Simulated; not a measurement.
# As: single points about a listed cell, part 2 of 2

Aim: see how energy, forces, stress and gap of As answer to random distortions, further strains and shifts, distortions that keep the symmetry, other functionals. Nothing is relaxed unless a step says so.

DFT PBE, scalar-relativistic, plane waves, PAW. The steps go on from the part before.

### 6 A random distortion, cell strained

Against the listed cell: strain xx, yy, zz, yz, xz, xy = +2.3, +0.9, +1.6, -1.0, +0.2, -0.6 %; atoms moved by 0.03 Å root mean square, at most 0.03 Å.

The input, input.yaml:

```yaml
crystal:
  lattice:
    - [1.922513835, 1.0490543624, 3.5348078795]
    - [-1.9231527951, 1.0721376857, 3.5279655914]
    - [0.0196712643, -2.2257651481, 3.5639449511]
  atoms:
    - { symbol: As, position: [0.2308432863, 0.2214058584, 0.2236090782] }
    - { symbol: As, position: [0.7691567137, 0.7785941416, 0.7763909218] }
basis:
  ecutwfc: 420
kpoints:
  mp_grid: { grid: [12, 12, 12] }
hamiltonian:
  xc: pbe
scf:
  occupations: { method: gaussian, width: 0.1 }
output:
  forces: true
  stress: true
  eigenvalues: true
```

Output (excerpt; [...] marks lines left out):

```text
Warning: RAYON_NUM_THREADS=1 ignored (pool sized by the plan → 1); use --threads N
[...]
Pseudopotentials: kind: paw
Pseudopotential: As, paw, valence charge 15, recommended cutoff 420 eV (normal), As.paw
Functional definition: PBE
[...]
Crystal: 2 atoms, lattice volume = 44.762 Å³
Basis set: ecut = 420 eV, 873 PW (Γ), exchange–correlation on 60×60×60 points (8 copies of the dense FFT grid, shifted against one another)
Bands: 19, of which v1, the nominal top of the filled ones, is band 15 counted from 1 (14 counted from 0)
Symmetry: 2 space group operations
Space group: P-1 (ITA 2), of the structure as read, at distance tolerance 3.6e-5 Å
k-points: 868 of 1728
[...]
SCF iter   1: F=—  HF=-9712.255643 eV  |F-HF|=—  |Δ(HF+E_count)|=         —  Δρ=1.44e-3  dr2=8.63e-4  ethr=1.77e-3  ⟨swp⟩=5.4  Hψ=77264  notcnv=0
[...]
SCF iter   7: F=-9712.255738 eV  HF=-9712.255738 eV  |F-HF|=1.48e-8  |Δ(HF+E_count)|=   3.56e-8  Δρ=4.71e-6  dr2=1.14e-8  ethr=3.33e-10  ⟨swp⟩=4.7  Hψ=66231  notcnv=0
[...]
SCF converged after 7 iterations
Free energy (F): -9712.255738 eV
[...]
E sigma→0 (E₀):  -9712.255260 eV
Entropy (-TS):   -0.000957 eV (-0.478 meV/atom)
Fermi energy:    10.111647 eV
[...]
--- Forces (eV/Å), atoms counted from 1 ---
  atom   1  As    -0.21283886     0.10021082     0.33402313
  atom   2  As     0.21283886    -0.10021082    -0.33402313
[...]
--- Stress (GPa, compression-positive) ---
       -0.251260       0.854106      -1.389826
        0.854106       1.921957       1.448869
       -1.389826       1.448868       1.724276
  P = ⅓ Tr σ = 1.1317 GPa (11.317 kbar)
--- Band table (eV; the first three rows and the last of 868) ---
  k-point 0: bands = ["-26.1252", "-26.1169", "-26.0810", "-26.0805", "-26.0442", "-26.0183", "-26.0138", "-26.0005", "-25.9807", "-25.9662", "-4.6164", "4.1764", "7.8042", "8.0032", "8.2862", "11.6021", "12.7229", "13.2066", "16.9419"]
[...]
```

Run time: 9.9 s. Hardware: 1 thread of an x86-64 CPU, shared host; peak memory 0.85 GiB.

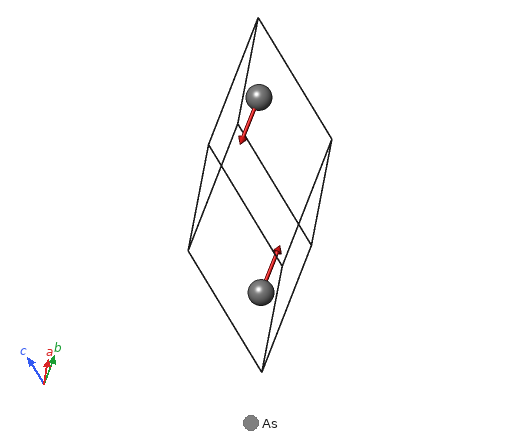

The distorted cell with the forces as red arrows; the longest stands for 0.41 eV/Å.

### 7 A change within the space group

What differs from the listed cell: strain xx, yy, zz, yz, xz, xy = -4.6, -4.6, -1.6, +0.0, +0.0, +0.0 %; atoms moved by 0.15 Å root mean square, at most 0.15 Å.

The input, input.yaml:

```yaml
crystal:
  lattice:
    - [1.7935065524, 1.0354814908, 3.4304159724]
    - [-1.7935065524, 1.0354814908, 3.4304159724]
    - [0.0, -2.0709629816, 3.4304159724]
  atoms:
    - { symbol: As, position: [0.241884033, 0.241884033, 0.241884033] }
    - { symbol: As, position: [0.758115967, 0.758115967, 0.758115967] }
basis:
  ecutwfc: 420
kpoints:
  mp_grid: { grid: [15, 15, 15] }
hamiltonian:
  xc: pbe
scf:
  occupations: { method: gaussian, width: 0.1 }
output:
  forces: true
  stress: true
  eigenvalues: true
  populations: true
```

Output (excerpt; [...] marks lines left out):

```text
Warning: RAYON_NUM_THREADS=1 ignored (pool sized by the plan → 1); use --threads N
[...]
[... 3 set-up lines as earlier in the session ...]
[...]
Crystal: 2 atoms, lattice volume = 38.225 Å³
Basis set: ecut = 420 eV, 719 PW (Γ), exchange–correlation on 54×54×54 points (8 copies of the dense FFT grid, shifted against one another)
Bands: 19, of which v1, the nominal top of the filled ones, is band 15 counted from 1 (14 counted from 0)
[... 2 set-up lines as earlier in the session ...]
k-points: 344 of 3375
[...]
SCF iter   1: F=—  HF=-9711.960619 eV  |F-HF|=—  |Δ(HF+E_count)|=         —  Δρ=1.47e-3  dr2=6.23e-4  ethr=1.77e-3  ⟨swp⟩=5.1  Hψ=29475  notcnv=0
[...]
SCF iter   6: F=-9711.960494 eV  HF=-9711.960494 eV  |F-HF|=1.50e-8  |Δ(HF+E_count)|=   1.27e-7  Δρ=6.70e-6  dr2=1.45e-8  ethr=3.33e-10  ⟨swp⟩=5.1  Hψ=29826  notcnv=0
[...]
SCF converged after 6 iterations
Free energy (F): -9711.960494 eV
[...]
E sigma→0 (E₀):  -9711.958901 eV
Entropy (-TS):   -0.003184 eV (-1.592 meV/atom)
Fermi energy:    12.357584 eV
[...]
--- Forces (eV/Å), atoms counted from 1 ---
  atom   1  As     0.00000000    -0.00000000    -0.72966143
  atom   2  As     0.00000000     0.00000000     0.72966143
[...]
--- Stress (GPa, compression-positive) ---
        9.642178      -0.000000       0.000000
        0.000000       9.642178       0.000000
        0.000000       0.000000       1.387695
  P = ⅓ Tr σ = 6.8907 GPa (68.907 kbar)
--- Band table (eV; the first three rows and the last of 344) ---
  k-point 0: bands = ["-23.7565", "-23.7565", "-23.7134", "-23.6978", "-23.6978", "-23.6481", "-23.6372", "-23.6372", "-23.5953", "-23.5953", "-3.0194", "7.1830", "8.9404", "11.2513", "11.2513", "16.3446", "16.3446", "16.3495", "18.3222"]
[...]
--- Löwdin populations: 2 sites ---
  site symbol       q [e]
     0     As     14.9567
     1     As     14.9567
  spilling = 0.002886 (of n_electrons = 30.000000)
```

Wall time 4 s (1 thread of an x86-64 CPU, shared host); peak memory 0.52 GiB.

Site by site:

```csv
atom,Löwdin electrons
As1,14.96
As2,14.96
```

### 8 A distortion that keeps the symmetry

The change: strain xx, yy, zz, yz, xz, xy = +3.0, +3.0, -6.0, +0.0, +0.0, +0.0 %; atoms moved by 0.25 Å root mean square, at most 0.25 Å.

The input, input.yaml:

```yaml
crystal:
  lattice:
    - [1.9354276364, 1.1174196669, 3.2752992074]
    - [-1.9354276364, 1.1174196669, 3.2752992074]
    - [0.0, -2.2348393338, 3.2752992074]
  atoms:
    - { symbol: As, position: [0.2514467217, 0.2514467217, 0.2514467217] }
    - { symbol: As, position: [0.7485532783, 0.7485532783, 0.7485532783] }
basis:
  ecutwfc: 420
kpoints:
  mp_grid: { grid: [15, 15, 15] }
hamiltonian:
  xc: pbe
scf:
  occupations: { method: gaussian, width: 0.1 }
output:
  forces: true
  stress: true
  eigenvalues: true
  populations: true
```

Output (excerpt; [...] marks lines left out):

```text
Warning: RAYON_NUM_THREADS=1 ignored (pool sized by the plan → 1); use --threads N
[...]
[... 3 set-up lines as earlier in the session ...]
[...]
Crystal: 2 atoms, lattice volume = 42.501 Å³
Basis set: ecut = 420 eV, 863 PW (Γ), exchange–correlation on 54×54×54 points (8 copies of the dense FFT grid, shifted against one another)
Bands: 19, of which v1, the nominal top of the filled ones, is band 15 counted from 1 (14 counted from 0)
[... 2 set-up lines as earlier in the session ...]
k-points: 344 of 3375
[...]
SCF iter   1: F=—  HF=-9712.023034 eV  |F-HF|=—  |Δ(HF+E_count)|=         —  Δρ=1.01e-3  dr2=4.34e-4  ethr=1.77e-3  ⟨swp⟩=5.2  Hψ=28093  notcnv=0
[...]
SCF iter   7: F=-9712.022995 eV  HF=-9712.022995 eV  |F-HF|=2.33e-8  |Δ(HF+E_count)|=  6.17e-10  Δρ=5.03e-6  dr2=8.25e-9  ethr=2.19e-10  ⟨swp⟩=5.0  Hψ=26489  notcnv=0
[...]
SCF converged after 7 iterations
Free energy (F): -9712.022995 eV
[...]
E sigma→0 (E₀):  -9712.020928 eV
Entropy (-TS):   -0.004135 eV (-2.067 meV/atom)
Fermi energy:    10.523885 eV
[...]
--- Forces (eV/Å), atoms counted from 1 ---
  atom   1  As    -0.00000000    -0.00000000     0.22095385
  atom   2  As     0.00000000     0.00000000    -0.22095385
[...]
--- Stress (GPa, compression-positive) ---
       -2.296778       0.000000      -0.000000
        0.000000      -2.296778      -0.000000
       -0.000000      -0.000000      -4.370969
  P = ⅓ Tr σ = -2.9882 GPa (-29.882 kbar)
--- Band table (eV; the first three rows and the last of 344) ---
  k-point 0: bands = ["-25.4578", "-25.4578", "-25.4241", "-25.4190", "-25.4190", "-25.3801", "-25.3765", "-25.3765", "-25.3433", "-25.3433", "-3.8535", "5.0409", "8.4980", "8.9662", "8.9662", "14.3099", "14.3099", "14.5065", "16.2704"]
[...]
--- Löwdin populations: 2 sites ---
  site symbol       q [e]
     0     As     14.9654
     1     As     14.9654
  spilling = 0.002307 (of n_electrons = 30.000000)
```

Wall time 5.1 s (1 thread of an x86-64 CPU, shared host); peak memory 0.53 GiB.

By site:

```
atom  Löwdin electrons
 As1             14.97
 As2             14.97
```

### 9 A change within the space group

What differs from the listed cell: strain xx, yy, zz, yz, xz, xy = -1.7, -1.7, -7.7, +0.0, +0.0, +0.0 %; atoms moved by 0.15 Å root mean square, at most 0.15 Å.

The input, input.yaml:

```yaml
crystal:
  lattice:
    - [1.8476997292, 1.0667699361, 3.2171914215]
    - [-1.8476997292, 1.0667699361, 3.2171914215]
    - [0.0, -2.1335398721, 3.2171914215]
  atoms:
    - { symbol: As, position: [0.213195967, 0.213195967, 0.213195967] }
    - { symbol: As, position: [0.786804033, 0.786804033, 0.786804033] }
basis:
  ecutwfc: 420
kpoints:
  mp_grid: { grid: [15, 15, 15] }
hamiltonian:
  xc: pbe
scf:
  occupations: { method: gaussian, width: 0.1 }
output:
  forces: true
  stress: true
  eigenvalues: true
  populations: true
```

Output (excerpt; [...] marks lines left out):

```text
Warning: RAYON_NUM_THREADS=1 ignored (pool sized by the plan → 1); use --threads N
[...]
[... 3 set-up lines as earlier in the session ...]
[...]
Crystal: 2 atoms, lattice volume = 38.048 Å³
Basis set: ecut = 420 eV, 761 PW (Γ), exchange–correlation on 54×54×54 points (8 copies of the dense FFT grid, shifted against one another)
Bands: 19, of which v1, the nominal top of the filled ones, is band 15 counted from 1 (14 counted from 0)
[... 2 set-up lines as earlier in the session ...]
k-points: 344 of 3375
[...]
SCF iter   1: F=—  HF=-9711.337247 eV  |F-HF|=—  |Δ(HF+E_count)|=         —  Δρ=2.39e-3  dr2=1.84e-3  ethr=1.77e-3  ⟨swp⟩=5.3  Hψ=31281  notcnv=0
[...]
SCF iter   7: F=-9711.336783 eV  HF=-9711.336783 eV  |F-HF|=3.66e-8  |Δ(HF+E_count)|=   5.77e-8  Δρ=8.04e-6  dr2=2.52e-8  ethr=3.33e-10  ⟨swp⟩=5.0  Hψ=29134  notcnv=0
[...]
SCF converged after 7 iterations
Free energy (F): -9711.336783 eV
[...]
E sigma→0 (E₀):  -9711.336045 eV
Entropy (-TS):   -0.001476 eV (-0.738 meV/atom)
Fermi energy:    12.883280 eV
[...]
--- Forces (eV/Å), atoms counted from 1 ---
  atom   1  As     0.00000000     0.00000000     3.63049414
  atom   2  As    -0.00000000    -0.00000000    -3.63049414
[...]
--- Stress (GPa, compression-positive) ---
       27.660217       0.000000      -0.000000
        0.000000      27.660217      -0.000000
       -0.000000      -0.000000      17.359727
  P = ⅓ Tr σ = 24.2267 GPa (242.267 kbar)
--- Band table (eV; the first three rows and the last of 344) ---
  k-point 0: bands = ["-23.8185", "-23.8185", "-23.7396", "-23.7396", "-23.6282", "-23.6035", "-23.5879", "-23.5879", "-23.5384", "-23.5384", "-3.7160", "8.2724", "9.6254", "9.6254", "11.5240", "13.2148", "15.4546", "15.4546", "20.0280"]
[...]
--- Löwdin populations: 2 sites ---
  site symbol       q [e]
     0     As     14.9453
     1     As     14.9453
  spilling = 0.003645 (of n_electrons = 30.000000)
```

Run time: 4.6 s. Hardware: 1 thread of an x86-64 CPU, shared host; peak memory 0.52 GiB.

By site:

| atom | Löwdin electrons |
| --- | --- |
| As1 | 14.95 |
| As2 | 14.95 |

### 10 Summary of results

This closing draws on all 2 parts.

| step | case | energy (meV/atom) | pressure (GPa) | largest force (eV/Å) | gap on the mesh (eV) |
| --- | --- | --- | --- | --- | --- |
| 2 | a change within a subgroup | +0.0 | 6.3 | 0.93 | 0.00 |
| 3 | another functional, on a distorted cell: r2SCAN | n/a | -5.2 | 0.30 | 0.00 |
| 4 | a distortion of lower symmetry | +71.2 | 4.7 | 2.14 | 0.00 |
| 5 | functional and cell changed: r2SCAN | n/a | 8.4 | 0.45 | 0.00 |
| 6 | a random distortion, cell strained | -92.4 | 1.1 | 0.41 | 0.00 |
| 7 | a change within the space group | +55.8* | 6.9 | 0.73 | 0.00 |
| 8 | a distortion that keeps the symmetry | +24.7* | -3.0 | 0.22 | 0.00 |
| 9 | a change within the space group | +367.2* | 24.2 | 3.63 | 0.00 |

Energies are counted from step 2, with the smearing taken to zero; a star marks another k mesh, which can shift energies by itself, so starred rows don't rank against the others. Other atoms or functionals have another zero of energy (n/a). A gap of 0.00 means none on the mesh at this level.

What this shows: Among the distorted cells of the listed formula and level the largest force, 3.63 eV/Å, comes in step 9, shared by 2 atoms. The distorted cells of the listed formula and level show no gap on the mesh.
